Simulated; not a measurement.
# A hop: V_F in ScOF

An F vacancy in ScOF (P2₁/c), in a supercell of 48 atoms with charge +1. A path for an F atom between two relaxed sites was found by the nudged elastic band method with three images, the highest of which climbs to the saddle (PBEsol). Points are images; the line only guides the eye.

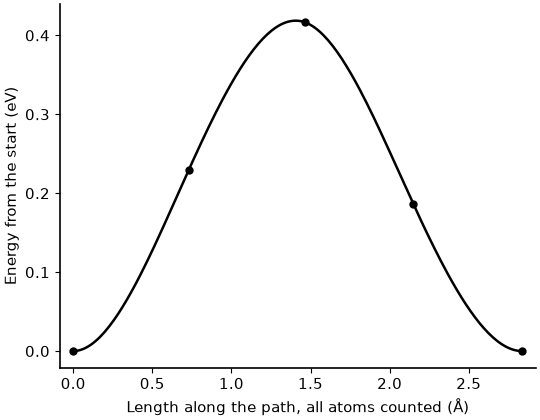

The barrier is 0.42 eV, the same both ways to within 0.01 eV. At the highest image the moving F atom is 2.10 Å from its nearest neighbour, a Sc atom, against 2.14 Å at the start. With an assumed attempt frequency of 10¹³ per second, that means about 1000000 hops per second at 300 K. No image-charge correction is applied; it largely cancels along a path at fixed charge. The host's structure is taken as given; whether ScOF has it at room conditions isn't tested.

Values given without a source come from calculations.

Measured cost: 5 s on 1 × NVIDIA GB200 (shared by up to 2 runs) with 32 threads of Arm Neoverse V2, shared host (nudged elastic band, PBEsol, Sc16O16F15, 47 atoms, charge +1, k-mesh 1×1×1, cutoff 420 eV).
